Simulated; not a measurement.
## Run report: SnSe, field-gradient calculation

The run: field-gradient calculation of SnSe (2 atoms in the cell). Method and program: DFT, PBEsol, PAW with the program's default frozen-core files, scalar-relativistic, no spin polarisation.

The structure derives from an entry of the Crystallography Open Database. Its volume is 1.04 times that of the source entry. It belongs to a series of runs on one base structure; here: functional pbesol, volume scaled by 1.04, PAW files.

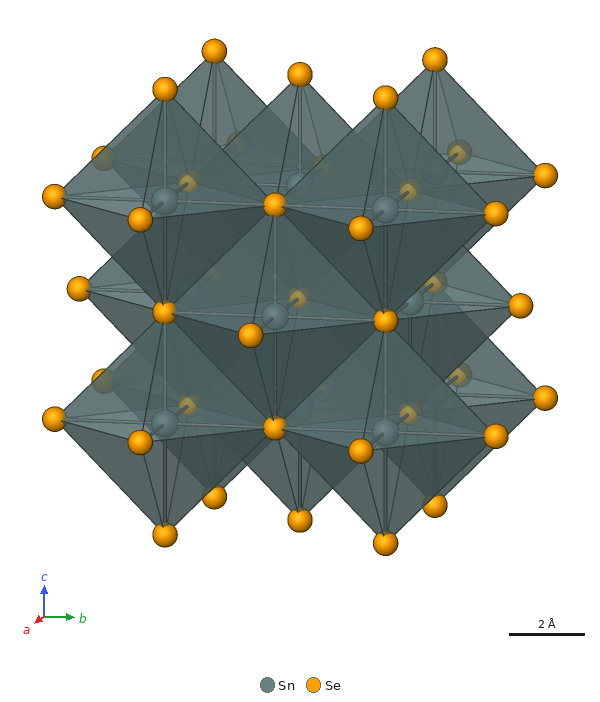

Fig. 1: The input geometry (polyhedral view of the cell 4 times as large as that of the calculation, set on its symmetry axes, seen slightly off an axis; polyhedra are completed across the faces of the cell). An atom can appear more than once, as a periodic image.

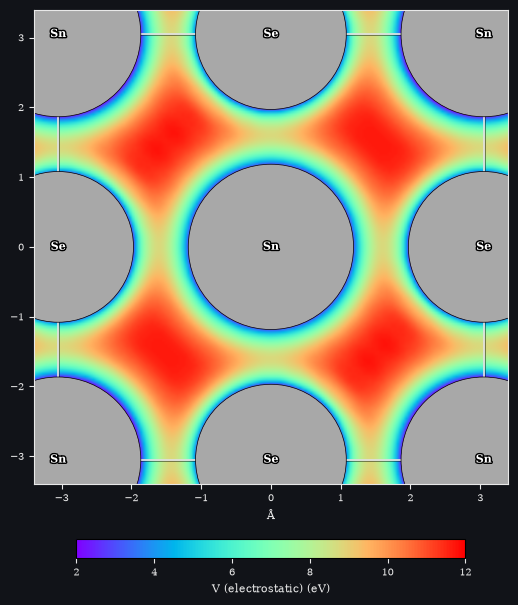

Fig. 2: Electrostatic potential (local pseudopotential plus Hartree) felt by an electron on the (001) plane of the conventional cell. Grey discs, where drawn, cover atomic cores. Outside the cores the potential energy rises away from the atoms and is highest about 2.0 Å from the nearest atoms; outside the discs it spans about 9 eV, and its zero is arbitrary. In a PAW calculation such maps are meaningful between the atoms, not at the nuclei.

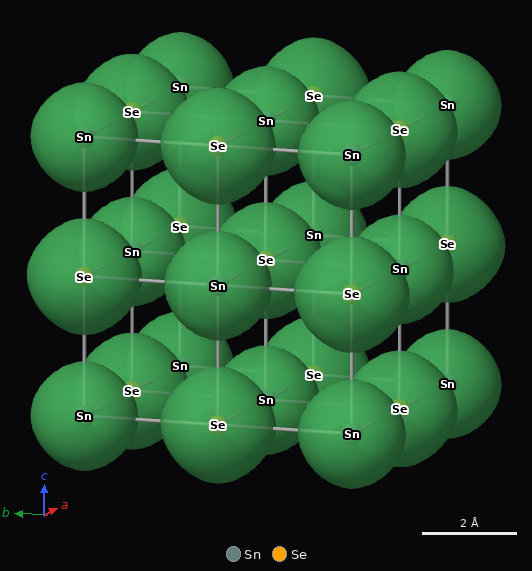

Fig. 3: Isosurface of the valence pseudo-density at 0.3 e/Å³ (green), seen at an oblique angle. Sticks mark near contacts. The outline is the cell set on symmetry axes. At this value the density breaks into separate islands; it holds about 85 % of the electrons treated as valence (semicore included). It is pinched off along the Sn–Se (3.05 Å) contacts. On the grid the lowest density along these lines, outside the cores, is 0.21 e/Å³ (Sn–Se, 3.05 Å).

These pictures come from the run below.

### Input
```yaml
crystal:
  lattice:
    - [0.0, 3.0496098055, 3.0496098055]
    - [3.0496098055, 0.0, 3.0496098055]
    - [3.0496098055, 3.0496098055, 0.0]
  atoms:
    - { symbol: Sn, position: [0.0, 0.0, 0.0] }
    - { symbol: Se, position: [0.5, 0.5, 0.5] }
kpoints:
  mp_grid: { grid: [9, 9, 9] }
scf:
  occupations: { method: fermi_dirac, width: 0.02 }
hamiltonian:
  xc: pbesol
  pseudopotentials: { kind: paw }
output:
  forces: true
  stress: true
  eigenvalues: true
  efg: { contact_densities: true }
  write_density: true
  write_potential: true
  elf: true
  volumetric_format: npy
```

Launched with:
```bash
dft run input.yaml --threads 1 --pin off --max-ram 2048MiB --backend cpu --events-out ev --progress --plain --runs-dir out
```

### What the program printed
```
Sn: output.efg is read without spin–orbit coupling, which moves field gradients at and beside such atoms by some per cent and up to a factor of two; PAW files take it under magnetization.noncollinear and magnetization.spin_orbit
Engine: dft, aarch64-unknown-linux-gnu
Pseudopotentials: kind: paw
Pseudopotential: Sn, paw, valence charge 14, recommended cutoff 420 eV (normal), Sn.paw
Pseudopotential: Se, paw, valence charge 16, recommended cutoff 420 eV (normal), Se.paw
Functional definition: PBEsol
  exchange = pbesol_x
  correlation = pbesol_c
Crystal: 2 atoms, lattice volume = 56.723 Å³
Basis set: ecut = 420 eV, 1067 PW (Γ), exchange–correlation on 60×60×60 points (8 copies of the dense FFT grid, shifted against one another)
Bands: 19, of which v1, the nominal top of the filled ones, is band 15 counted from 1 (14 counted from 0)
Symmetry: 48 space group operations
Space group: Fm-3m (ITA 225), of the structure as read, at distance tolerance 3.8e-5 Å
k-points: 35 of 729
Non-local potential: Sn, projectors of the file, l = 0: 2, l = 1: 2, l = 2: 2, l = 3: 2
Non-local potential: Se, projectors of the file, l = 0: 2, l = 1: 2, l = 2: 3, l = 3: 1
PAW form: soft (Blöchl's): semilocal exchange-correlation on the pseudo side does not see the compensation charge
PAW frozen core: Sn, regenerated for the run's functional, and the local potential with it (the file was generated under x = pbe(κ = 0.804, μ = 0.2195149727645171), c = pbe(β = 0.06672455060314922))
PAW frozen core: Se, regenerated for the run's functional, and the local potential with it (the file was generated under x = pbe(κ = 0.804, μ = 0.2195149727645171), c = pbe(β = 0.06672455060314922))
PAW one-centre angular grid: Sn, 590 points (default); XC on 64 Gauss nodes
PAW one-centre angular grid: Se, 590 points (default); XC on 64 Gauss nodes
Initial density: superposition of atomic densities (neutral atoms: chi_scale 0, normalization atom), corrected by the library's trained network
Initial wavefunctions: pseudopotential atomic-orbital guess
Functional: x = pbesol(κ = 0.804, μ = 0.12345679012345678), c = pbesol(β = 0.046)
SCF iter   1: F=—  HF=-11374.811024 eV  |F-HF|=—  |Δ(HF+E_count)|=         —  Δρ=2.51e-3  dr2=5.40e-3  ethr=1.77e-3  ⟨swp⟩=6.1  Hψ=3274  notcnv=0
preconditioner: auto → none  [insulator: Δε(μ)=0.628 eV  Ē_g=17.150 eV  σ=0.020 eV  W_gap=1.00  n_scr=14 (ndim 8)  ℏωp=22.0 eV  f_vac=0.019  D(μ)=0.00/eV (n_scr^D=0)  ε∞_Penn≈2.7]
SCF iter   2: F=—  HF=-11374.807972 eV  |F-HF|=—  |Δ(HF+E_count)|=   3.05e-3  Δρ=1.06e-3  dr2=7.15e-4  ethr=1.80e-5  ⟨swp⟩=2.2  Hψ=1267  notcnv=0
SCF iter   3: F=—  HF=-11374.807751 eV  |F-HF|=—  |Δ(HF+E_count)|=   2.20e-4  Δρ=3.18e-4  dr2=5.30e-5  ethr=2.38e-6  ⟨swp⟩=2.1  Hψ=1167  notcnv=0
SCF iter   4: F=—  HF=-11374.807749 eV  |F-HF|=—  |Δ(HF+E_count)|=   2.27e-6  Δρ=1.27e-4  dr2=5.30e-6  ethr=1.77e-7  ⟨swp⟩=2.1  Hψ=1186  notcnv=0
SCF iter   5: F=—  HF=-11374.807753 eV  |F-HF|=—  |Δ(HF+E_count)|=   3.80e-6  Δρ=3.28e-5  dr2=3.69e-7  ethr=1.77e-8  ⟨swp⟩=2.0  Hψ=1185  notcnv=0
SCF iter   6: F=-11374.807753 eV  HF=-11374.807753 eV  |F-HF|=9.53e-8  |Δ(HF+E_count)|=   2.37e-7  Δρ=6.89e-6  dr2=2.43e-8  ethr=3.33e-10  ⟨swp⟩=9.2  Hψ=4888  notcnv=0
SCF 1 converged in 6 iterations: F = -11374.807753 eV  dr2 = 2.43e-8
  greatest PAW one-centre occupation: 1.000 electrons in one spin orbital (limit 2), on the Se atom at site 1 (counted from 0), in its partial waves of l = 2
SCF converged after 6 iterations
Free energy (F): -11374.807753 eV
Harris-Foulkes:  -11374.807753 eV  (|F-HF|=9.53e-8)
Internal energy: -11374.807753 eV  (E = F + TS)
E sigma→0 (E₀):  -11374.807753 eV
Fermi energy:    8.542321 eV
--- Per-component energies (eV) ---
  E_band       = -495.077075
  E_kinetic    = 302.203209
  E_local      = -3392.244634  (includes V_loc(G=0)·N_el)
  E_nonlocal   = -623.680116
  E_hartree    = 1772.105115
  E_xc         = -482.672110
  E_vxc        = -194.681127  (∫ρ·V_xc dr)
  E_paw        = -5929.201667  (= ΣΔE_a)
  E_vpaw       = -130.896224  (= ΣTr[D̂ρ^β])
  E_aug_tail   = -0.000603  (compensation charges beyond the density's cutoff)
  E_ewald      = -3022.610238
  E_core_change = 1.293290  (= ΣΔE_core)
  E_smearing   = -0.000000  (= −TS)
  E_closure    = 0.000000  (closes the sum)
  Σ components = -11374.807753   (vs F -11374.807753, Δ=0.00e0)
--- Forces (eV/Å), atoms counted from 1 ---
  atom   1  Sn    -0.00000000     0.00000000    -0.00000000
  atom   2  Se     0.00000000    -0.00000000     0.00000000
  max |Σ_I F_I| component: 1.41e-30 eV/Å
--- Stress (GPa, compression-positive) ---
       -3.546434       0.000000      -0.000000
        0.000000      -3.546434       0.000000
       -0.000000      -0.000000      -3.546434
  P = ⅓ Tr σ = -3.5464 GPa (-35.464 kbar)
--- PAW observables at the nuclei: V_zz in 10²¹ V/m², potentials from the cell's mean, atoms counted from 1 ---
  atom   1  Sn V_zz =    -0.000000   η = 0.0000   by run symmetry: forbidden
            electrostatic potential = -8170.584831 V   contact ρ = 1234700.865069 e/Å³
  atom   2  Se V_zz =    -0.000000   η = 0.0000   by run symmetry: forbidden
            electrostatic potential = -4710.669990 V   contact ρ = 262406.216205 e/Å³
--- Band table (eV; the first three rows and the last of 35) ---
  k-point 0: bands = ["-39.2510", "-39.2510", "-39.2495", "-39.2495", "-39.2495", "-13.1511", "-13.1511", "-13.1511", "-13.1491", "-13.1491", "-5.2458", "3.1422", "6.3045", "6.3045", "6.3045", "12.5138", "12.5138", "12.5138", "14.2258"]
  k-point 1: bands = ["-39.2510", "-39.2510", "-39.2495", "-39.2495", "-39.2495", "-13.1508", "-13.1507", "-13.1507", "-13.1489", "-13.1489", "-5.1651", "2.7428", "6.3193", "6.3193", "6.6151", "11.8162", "11.9578", "11.9578", "14.1687"]
  k-point 2: bands = ["-39.2510", "-39.2510", "-39.2495", "-39.2495", "-39.2495", "-13.1523", "-13.1523", "-13.1502", "-13.1460", "-13.1460", "-4.9430", "1.9079", "6.3691", "6.3691", "7.2029", "10.6689", "10.9841", "10.9841", "14.3087"]
  k-point 34: bands = ["-39.2510", "-39.2509", "-39.2495", "-39.2494", "-39.2494", "-13.1646", "-13.1484", "-13.1482", "-13.1442", "-13.1365", "-4.1420", "1.4547", "3.9907", "4.0703", "7.4408", "9.8785", "12.7729", "13.0042", "14.9553"]
```

### File rho_z.tsv
```
# z_ang	rho[e/angstrom^3]
# format = dft-planar-average/11
# lattice	0.000000000	3.049609805	3.049609805
# lattice	3.049609805	0.000000000	3.049609805
# lattice	3.049609805	3.049609805	0.000000000
# sites	2
# site	50	0.000000000	0.000000000	0.000000000
# site	34	3.049609805	3.049609805	3.049609805
0.000000	8.216004e-1
0.143760	7.803798e-1
0.287520	6.724183e-1
0.431280	5.354082e-1
0.575040	4.072903e-1
0.718800	3.104358e-1
0.862560	2.506416e-1
1.006320	2.226269e-1
1.150080	2.186377e-1
1.293840	2.378235e-1
1.437600	2.905433e-1
1.581360	3.992223e-1
1.725120	5.909036e-1
1.868880	8.614432e-1
2.012640	1.125377e0
2.156400	1.238544e0
2.300160	1.125377e0
2.443920	8.614432e-1
2.587680	5.909036e-1
2.731440	3.992223e-1
2.875200	2.905433e-1
3.018960	2.378235e-1
3.162720	2.186377e-1
3.306480	2.226269e-1
3.450240	2.506416e-1
3.594000	3.104358e-1
3.737760	4.072903e-1
3.881520	5.354082e-1
4.025280	6.724183e-1
4.169040	7.803798e-1
```

### File v_z.tsv
```
# z_ang	v_es[eV]	v_tot[eV]
# format = dft-planar-average/11
# xc	pbesol
# density_cutoff_ev	1680
# datasets	Sn=:simpson_from_first_knot:soft:shift=-491537	Se=:simpson_from_first_knot:soft:shift=-935943
# lattice	0.000000000	3.049609805	3.049609805
# lattice	3.049609805	0.000000000	3.049609805
# lattice	3.049609805	3.049609805	0.000000000
# sites	2
# site	50	0.000000000	0.000000000	0.000000000
# site	34	3.049609805	3.049609805	3.049609805
0.000000	8.206643e0	-2.643199e0
0.143760	8.046435e0	-2.722163e0
0.287520	7.625589e0	-2.917732e0
0.431280	7.098845e0	-3.121494e0
0.575040	6.659546e0	-3.202428e0
0.718800	6.462794e0	-3.069873e0
0.862560	6.545848e0	-2.739367e0
1.006320	6.740627e0	-2.414530e0
1.150080	6.840216e0	-2.299243e0
1.293840	6.813152e0	-2.384424e0
1.437600	6.740847e0	-2.561101e0
1.581360	6.717477e0	-2.730772e0
1.725120	6.751234e0	-2.865344e0
1.868880	6.796677e0	-2.972341e0
2.012640	6.830987e0	-3.042511e0
2.156400	6.843466e0	-3.067157e0
2.300160	6.830987e0	-3.042511e0
2.443920	6.796677e0	-2.972341e0
2.587680	6.751234e0	-2.865344e0
2.731440	6.717477e0	-2.730772e0
2.875200	6.740847e0	-2.561101e0
3.018960	6.813152e0	-2.384424e0
3.162720	6.840216e0	-2.299243e0
3.306480	6.740627e0	-2.414530e0
3.450240	6.545848e0	-2.739367e0
3.594000	6.462794e0	-3.069873e0
3.737760	6.659546e0	-3.202428e0
3.881520	7.098845e0	-3.121494e0
4.025280	7.625589e0	-2.917732e0
4.169040	8.046435e0	-2.722163e0
```

### Results in brief

```tsv
quantity	value
outcome	converged
space group (tolerance 0.01 Å)	Fm-3m (225)
electrons treated	30
free energy	−11374.8078 eV
Fermi energy	8.542 eV
pressure	−3.55 GPa
field gradient V_zz (10²¹ V/m²)	zero at all sites
largest force (length of the vector)	under 0.001 eV/Å
hardware	1 thread of Arm Neoverse V1, 24 GiB of memory available, shared host
wall time	5.1 s
peak memory	0.39 GiB
```

### Notes

Warnings of the run: the field gradients leave out spin–orbit coupling.
